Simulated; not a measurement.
**Geometry relaxation of C₁₀N (part 1 of 3)**

C₁₀N (slab, 11 atoms in the cell), computed with DFT PBE, scalar-relativistic, plane waves, PAW, PAW set soft_1, no spin polarisation.

The structure derives from a Materials Project entry. The input holds or restrains some coordinates. Forces given for the steps count only the free coordinates.

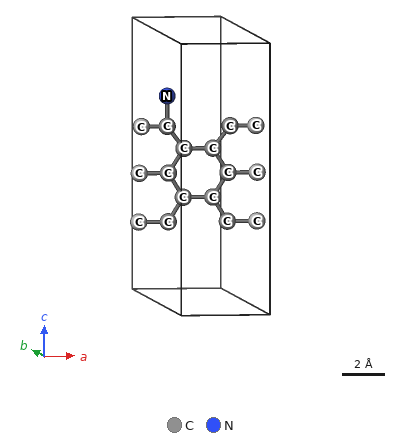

The input geometry (ball-and-stick view of the cell of the calculation, with the vacuum cut short, seen slightly off an axis; neighbours outside the cell are drawn fainter). An atom can appear more than once, as a periodic image. Near neighbours in the periodic cell (some may lie outside the picture): C has 2 C at 1.24 to 1.42 Å; C has 3 C at 1.39 to 1.44 Å; C has 2 C at 1.24 to 1.39 Å and 1 N at 1.48 Å; N has 1 C at 1.48 Å.

## Results in brief

| quantity | value |
| --- | --- |
| outcome | converged under the restraints of the input |
| electrons treated | 45 |
| free energy | −2881.7706 eV |
| work function, top face | 6.20 eV |
| work function, bottom face | 6.02 eV |
| Fermi energy | −4.287 eV |
| gap on the k-point mesh | none (metallic) |
| final volume | 745.96 Å³ |
| work function (upper face) | 6.20 eV |
| largest force (length of the vector) at the end, held atoms and coordinates included | 7.447 eV/Å |
| hardware | 2 threads of Arm Neoverse V1, 24 GiB of memory available, shared host |
| wall time | 1.9 min (CPU time 3.7 min) |
| peak memory | 0.87 GiB |

Warnings of the run: the exchange-correlation potential is rough where the density is thin. The cell holds an odd number of electrons but the run has no spin polarisation, so a band is left half filled.

## Input
```yaml
crystal:
  lattice:
    - [4.2718357705, 0.0, 0.0]
    - [-2.1359178852, 8.6110540228, 0.0]
    - [0.0, 0.0, 20.2788015587]
  atoms:
    - { symbol: C, position: [0.1564123854, 0.9794914374, 0.1972503152] }
    - { symbol: C, position: [0.823079052, 0.9794914374, 0.1972503152] }
    - { symbol: C, position: [0.6461581041, 0.9589828748, 0.2574344417] }
    - { symbol: C, position: [0.3128247708, 0.9589828748, 0.2574344417] }
    - { symbol: C, position: [0.1338042381, 0.9383827998, 0.3175270229] }
    - { symbol: C, position: [0.804577907, 0.9383826011, 0.3175270277] }
    - { symbol: C, position: [0.6222260717, 0.917668626, 0.3778997877] }
    - { symbol: C, position: [0.2954419668, 0.9176686383, 0.3778996956] }
    - { symbol: C, position: [0.0947392598, 0.8987954532, 0.432904798] }
    - { symbol: C, position: [0.8040521936, 0.8987947219, 0.4329053437] }
    - { symbol: "N", position: [0.0947392598, 0.8987954532, 0.5058879603] }
basis:
  ecutwfc: 420
kpoints:
  mp_grid: { grid: [7, 3, 1] }
hamiltonian:
  xc: pbe
  pseudopotentials: { kind: paw, paw: { folder: soft_1 } }
scf:
  occupations: { method: gaussian, width: 0.1 }
output:
  forces: true
  eigenvalues: true
  write_density: true
  write_potential: true
  elf: true
  volumetric_format: npy
relax:
  adjacent_minimum: "off"
  f_tol: 0.025
  max_steps: 16
  constraints: [{ sites: [0, 1, 2, 3, 4, 5, 6, 7, 8, 9] }, { sites: [10], fix: xy }]
efield:
  axis: 3
  dipole_correction: true
  ramp_width: 0.04
```

Run as:
```bash
dft run input.yaml --threads 2 --pin off --max-ram 6144MiB --backend cpu --events-out ev --progress --plain --runs-dir out
```

## Log
```
Engine: dft, aarch64-unknown-linux-gnu
Pseudopotentials: kind: paw
Pseudopotential: C, paw, valence charge 4, recommended cutoff 420 eV (normal), [file]
Pseudopotential: N, paw, valence charge 5, recommended cutoff 420 eV (normal), [file]
Functional definition: PBE
  parameter kappa = 0.804
  parameter beta = 0.06672455060314922
  exchange = pbe_x(kappa = kappa, mu = beta*pi^2/3)
  correlation = pbe_c(beta = beta)
Crystal: 11 atoms, lattice volume = 745.956 Å³
Basis set: ecut = 420 eV, 14525 PW (Γ), exchange–correlation on 60×120×288 points (8 copies of the dense FFT grid, shifted against one another)
Bands: 34, of which v1, the nominal top of the filled ones, is band 23 counted from 1 (22 counted from 0)
Symmetry: 1 space group operations
Space group: P1 (ITA 1), of the structure as read, at distance tolerance 9.1e-5 Å
k-points: 11 of 21 (time reversal used)
Non-local potential: C, projectors of the file, l = 0: 2, l = 1: 2, l = 2: 1
Non-local potential: N, projectors of the file, l = 0: 2, l = 1: 2, l = 2: 1
PAW form: soft (Blöchl's): semilocal exchange-correlation on the pseudo side does not see the compensation charge
PAW one-centre angular grid: C, 110 points (default); XC on 64 Gauss nodes
PAW one-centre angular grid: N, 110 points (default); XC on 64 Gauss nodes
Initial density: superposition of atomic densities (neutral atoms: chi_scale 0, normalization atom)
Initial wavefunctions: pseudopotential atomic-orbital guess
Functional: x = pbe(κ = 0.804, μ = 0.2195149727645171), c = pbe(β = 0.06672455060314922)
SCF iter   1: F=—  HF=-2887.460203 eV  |F-HF|=—  |Δ(HF+E_count)|=         —  Δρ=4.86e-2  dr2=1.92e1  ethr=3.10e-3  p=0.000 e·Å  D=4.26e-8 V/Å  ΔV_dip=-0.00 eV  dr2_dipole=6.49e-1  V_vac-E_F(+/−)=8.02/8.02 eV  ⟨swp⟩=8.2  Hψ=2166  notcnv=0  defer=15
efield: sawtooth ramp at fractional position 0.8316 (placed from the atoms, in the widest stretch of the axis that holds none; the zero of the levels goes with the place), width 0.0400; the density the first Hamiltonian is built on has a dipole p = 0.000 e·Å; the dipole correction subtracts the counter field D = 4.26e-8 V/Å, which shifts the + side's vacuum level by -0.00 eV against the − side's; the planar-averaged density in the ramp window peaks in size at 5.0e-7 e/Å³
preconditioner: auto → LDOS  [insulator: Δε(μ)=0.129 eV  Ē_g=12.888 eV  σ=0.100 eV  W_gap=0.58  n_scr=58 (ndim 8)  ℏωp=8.7 eV  f_vac=0.760  D(μ)=9.25/eV (n_scr^D=32)  ε∞_Penn≈1.5  β→1.0]
SCF iter   2: F=—  HF=-2881.237339 eV  |F-HF|=—  |Δ(HF+E_count)|=    6.22e0  Δρ=2.08e-2  dr2=3.17e0  ethr=3.10e-3  p=-0.129 e·Å  D=-3.13e-2 V/Å  ΔV_dip=0.63 eV  dr2_dipole=2.69e-1  V_vac-E_F(+/−)=6.87/6.23 eV  ⟨swp⟩=3.3  Hψ=1011  notcnv=0  defer=62
SCF iter   3: F=—  HF=-2881.394809 eV  |F-HF|=—  |Δ(HF+E_count)|=   1.57e-1  Δρ=1.12e-2  dr2=2.35e0  ethr=3.10e-3  p=-0.146 e·Å  D=-3.53e-2 V/Å  ΔV_dip=0.72 eV  dr2_dipole=5.05e-1  V_vac-E_F(+/−)=6.80/6.08 eV  ⟨swp⟩=2.4  Hψ=774  notcnv=0  defer=64
SCF iter   4: F=—  HF=-2881.362613 eV  |F-HF|=—  |Δ(HF+E_count)|=   3.22e-2  Δρ=6.41e-3  dr2=6.62e-1  ethr=3.10e-3  p=-0.113 e·Å  D=-2.75e-2 V/Å  ΔV_dip=0.56 eV  dr2_dipole=9.71e-2  V_vac-E_F(+/−)=6.67/6.11 eV  ⟨swp⟩=1.4  Hψ=316  notcnv=0  defer=64
SCF iter   5: F=—  HF=-2881.313477 eV  |F-HF|=—  |Δ(HF+E_count)|=   4.91e-2  Δρ=2.56e-3  dr2=1.14e-1  ethr=1.47e-3  p=-0.094 e·Å  D=-2.27e-2 V/Å  ΔV_dip=0.46 eV  dr2_dipole=3.33e-7  V_vac-E_F(+/−)=6.54/6.08 eV  ⟨swp⟩=2.0  Hψ=357  notcnv=0  defer=64
SCF iter   6: F=—  HF=-2881.304790 eV  |F-HF|=—  |Δ(HF+E_count)|=   8.69e-3  Δρ=1.75e-3  dr2=3.01e-2  ethr=2.52e-4  p=-0.086 e·Å  D=-2.08e-2 V/Å  ΔV_dip=0.42 eV  dr2_dipole=2.76e-4  V_vac-E_F(+/−)=6.46/6.04 eV  ⟨swp⟩=1.6  Hψ=453  notcnv=0  defer=64
SCF iter   7: F=—  HF=-2881.306951 eV  |F-HF|=—  |Δ(HF+E_count)|=   2.16e-3  Δρ=2.01e-3  dr2=6.53e-2  ethr=6.69e-5  p=-0.082 e·Å  D=-2.00e-2 V/Å  ΔV_dip=0.41 eV  dr2_dipole=1.25e-2  V_vac-E_F(+/−)=6.41/6.01 eV  ⟨swp⟩=1.9  Hψ=475  notcnv=0  defer=64  recentre
SCF iter   8: F=—  HF=-2881.305404 eV  |F-HF|=—  |Δ(HF+E_count)|=   1.55e-3  Δρ=1.37e-3  dr2=2.26e-2  ethr=6.69e-5  p=-0.082 e·Å  D=-1.98e-2 V/Å  ΔV_dip=0.40 eV  dr2_dipole=8.81e-4  V_vac-E_F(+/−)=6.44/6.03 eV  ⟨swp⟩=1.0  Hψ=339  notcnv=0  defer=64
SCF iter   9: F=—  HF=-2881.306003 eV  |F-HF|=—  |Δ(HF+E_count)|=   5.99e-4  Δρ=6.22e-4  dr2=5.70e-3  ethr=5.03e-5  p=-0.076 e·Å  D=-1.85e-2 V/Å  ΔV_dip=0.38 eV  dr2_dipole=2.10e-4  V_vac-E_F(+/−)=6.42/6.04 eV  ⟨swp⟩=1.5  Hψ=315  notcnv=0  defer=64
SCF iter  10: F=—  HF=-2881.306166 eV  |F-HF|=—  |Δ(HF+E_count)|=   1.62e-4  Δρ=5.07e-4  dr2=3.38e-3  ethr=1.27e-5  p=-0.079 e·Å  D=-1.93e-2 V/Å  ΔV_dip=0.39 eV  dr2_dipole=6.78e-4  V_vac-E_F(+/−)=6.43/6.04 eV  ⟨swp⟩=1.1  Hψ=310  notcnv=0  defer=64
SCF iter  11: F=—  HF=-2881.306754 eV  |F-HF|=—  |Δ(HF+E_count)|=   5.88e-4  Δρ=3.03e-4  dr2=1.51e-3  ethr=7.52e-6  p=-0.079 e·Å  D=-1.93e-2 V/Å  ΔV_dip=0.39 eV  dr2_dipole=2.64e-4  V_vac-E_F(+/−)=6.43/6.04 eV  ⟨swp⟩=1.0  Hψ=309  notcnv=0  defer=64
SCF iter  12: F=—  HF=-2881.306790 eV  |F-HF|=—  |Δ(HF+E_count)|=   3.59e-5  Δρ=1.09e-4  dr2=1.37e-4  ethr=3.37e-6  p=-0.080 e·Å  D=-1.94e-2 V/Å  ΔV_dip=0.39 eV  dr2_dipole=7.46e-6  V_vac-E_F(+/−)=6.44/6.04 eV  ⟨swp⟩=1.3  Hψ=312  notcnv=0  defer=64
SCF iter  13: F=—  HF=-2881.306831 eV  |F-HF|=—  |Δ(HF+E_count)|=   4.10e-5  Δρ=6.31e-5  dr2=4.25e-5  ethr=3.05e-7  p=-0.081 e·Å  D=-1.95e-2 V/Å  ΔV_dip=0.40 eV  dr2_dipole=2.45e-6  V_vac-E_F(+/−)=6.44/6.04 eV  ⟨swp⟩=2.0  Hψ=436  notcnv=0  defer=64
SCF iter  14: F=-2881.306834 eV  HF=-2881.306833 eV  |F-HF|=8.17e-7  |Δ(HF+E_count)|=   2.75e-6  Δρ=2.37e-5  dr2=5.55e-6  ethr=3.47e-8  p=-0.081 e·Å  D=-1.95e-2 V/Å  ΔV_dip=0.40 eV  dr2_dipole=1.99e-9  V_vac-E_F(+/−)=6.44/6.04 eV  ⟨swp⟩=29.9  Hψ=4628  notcnv=0
SCF 1 converged in 14 iterations: F = -2881.306834 eV  dr2 = 5.55e-6
  greatest PAW one-centre occupation: 0.843 electrons in one spin orbital (limit 2), on the N atom at site 10 (counted from 0), in its partial waves of l = 0
relax step   1: F+E_penalty+E_count = -2881.30683425 eV  Δ(F+E_penalty+E_count) = +0.000e0 eV  max|allowed force component| = 4.760e0 eV/Å  Δτ_max = 0.0000 Å  (14 SCF iters, dr2 threshold 1.56e-5 eV, accepted)
Initial density: handed on by an earlier stage of this run
Initial wavefunctions: those handed on with the density
iter 1 solved again at ethr=1.47e-3 eV; its pass at ethr=3.10e-3 eV (dr2=6.61e-1 eV) is discarded
SCF iter   1: F=—  HF=-2881.674376 eV  |F-HF|=—  |Δ(HF+E_count)|=         —  Δρ=7.37e-3  dr2=6.58e-1  ethr=1.47e-3  p=-0.081 e·Å  D=-1.95e-2 V/Å  ΔV_dip=0.40 eV  dr2_dipole=1.25e-1  V_vac-E_F(+/−)=6.50/6.10 eV  ⟨swp⟩=1.0  Hψ=1385  notcnv=0  defer=64
efield: sawtooth ramp at fractional position 0.8316 (handed on by an earlier solve), width 0.0400; the density the first Hamiltonian is built on has a dipole p = -0.081 e·Å; the dipole correction subtracts the counter field D = -1.95e-2 V/Å, which shifts the + side's vacuum level by +0.40 eV against the − side's; the planar-averaged density in the ramp window peaks in size at 8.1e-8 e/Å³
preconditioner: auto → LDOS  [insulator: Δε(μ)=0.112 eV  Ē_g=12.592 eV  σ=0.100 eV  W_gap=0.56  n_scr=58 (ndim 8)  ℏωp=9.1 eV  f_vac=0.784  D(μ)=6.71/eV (n_scr^D=22)  ε∞_Penn≈1.5  β→1.0]
SCF iter   2: F=—  HF=-2881.576505 eV  |F-HF|=—  |Δ(HF+E_count)|=   9.79e-2  Δρ=3.84e-3  dr2=2.10e-1  ethr=1.46e-3  p=-0.074 e·Å  D=-1.79e-2 V/Å  ΔV_dip=0.36 eV  dr2_dipole=5.09e-2  V_vac-E_F(+/−)=6.36/6.00 eV  ⟨swp⟩=2.3  Hψ=442  notcnv=0  defer=64
SCF iter   3: F=—  HF=-2881.638942 eV  |F-HF|=—  |Δ(HF+E_count)|=   6.24e-2  Δρ=2.20e-3  dr2=6.39e-2  ethr=4.67e-4  p=-0.067 e·Å  D=-1.61e-2 V/Å  ΔV_dip=0.33 eV  dr2_dipole=7.55e-3  V_vac-E_F(+/−)=6.37/6.05 eV  ⟨swp⟩=2.0  Hψ=498  notcnv=0  defer=65
SCF iter   4: F=—  HF=-2881.638825 eV  |F-HF|=—  |Δ(HF+E_count)|=   1.17e-4  Δρ=1.62e-3  dr2=3.34e-2  ethr=1.42e-4  p=-0.063 e·Å  D=-1.53e-2 V/Å  ΔV_dip=0.31 eV  dr2_dipole=4.70e-3  V_vac-E_F(+/−)=6.35/6.04 eV  ⟨swp⟩=1.3  Hψ=312  notcnv=0  defer=65
SCF iter   5: F=—  HF=-2881.640003 eV  |F-HF|=—  |Δ(HF+E_count)|=   1.18e-3  Δρ=1.29e-3  dr2=2.28e-2  ethr=7.43e-5  p=-0.059 e·Å  D=-1.44e-2 V/Å  ΔV_dip=0.29 eV  dr2_dipole=2.58e-3  V_vac-E_F(+/−)=6.33/6.04 eV  ⟨swp⟩=2.0  Hψ=366  notcnv=0  defer=65
SCF iter   6: F=—  HF=-2881.640961 eV  |F-HF|=—  |Δ(HF+E_count)|=   9.58e-4  Δρ=4.77e-4  dr2=3.11e-3  ethr=5.07e-5  p=-0.056 e·Å  D=-1.36e-2 V/Å  ΔV_dip=0.28 eV  dr2_dipole=1.02e-4  V_vac-E_F(+/−)=6.31/6.03 eV  ⟨swp⟩=2.3  Hψ=444  notcnv=0  defer=65
SCF iter   7: F=—  HF=-2881.640962 eV  |F-HF|=—  |Δ(HF+E_count)|=   1.12e-6  Δρ=2.36e-4  dr2=8.51e-4  ethr=6.91e-6  p=-0.057 e·Å  D=-1.38e-2 V/Å  ΔV_dip=0.28 eV  dr2_dipole=5.53e-5  V_vac-E_F(+/−)=6.31/6.03 eV  ⟨swp⟩=1.3  Hψ=335  notcnv=0  defer=65
SCF iter   8: F=—  HF=-2881.641026 eV  |F-HF|=—  |Δ(HF+E_count)|=   6.41e-5  Δρ=1.02e-4  dr2=1.46e-4  ethr=1.89e-6  p=-0.059 e·Å  D=-1.43e-2 V/Å  ΔV_dip=0.29 eV  dr2_dipole=1.92e-5  V_vac-E_F(+/−)=6.32/6.03 eV  ⟨swp⟩=1.9  Hψ=340  notcnv=0  defer=65
SCF iter   9: F=-2881.641059 eV  HF=-2881.641070 eV  |F-HF|=1.12e-5  |Δ(HF+E_count)|=   4.46e-5  Δρ=3.75e-5  dr2=1.95e-5  ethr=2.22e-7  p=-0.060 e·Å  D=-1.45e-2 V/Å  ΔV_dip=0.29 eV  dr2_dipole=3.55e-6  V_vac-E_F(+/−)=6.33/6.03 eV  ⟨swp⟩=21.7  Hψ=4114  notcnv=0
SCF 2 converged in 9 iterations: F = -2881.641059 eV  dr2 = 1.95e-5
relax step   2: F+E_penalty+E_count = -2881.64105926 eV  Δ(F+E_penalty+E_count) = -3.342e-1 eV  max|allowed force component| = 2.979e0 eV/Å  Δτ_max = 0.0844 Å  (9 SCF iters, dr2 threshold 1.00e-4 eV, accepted)
iter 1 solved again at ethr=2.25e-3 eV; its pass at ethr=3.10e-3 eV (dr2=1.01e0 eV) is discarded
```
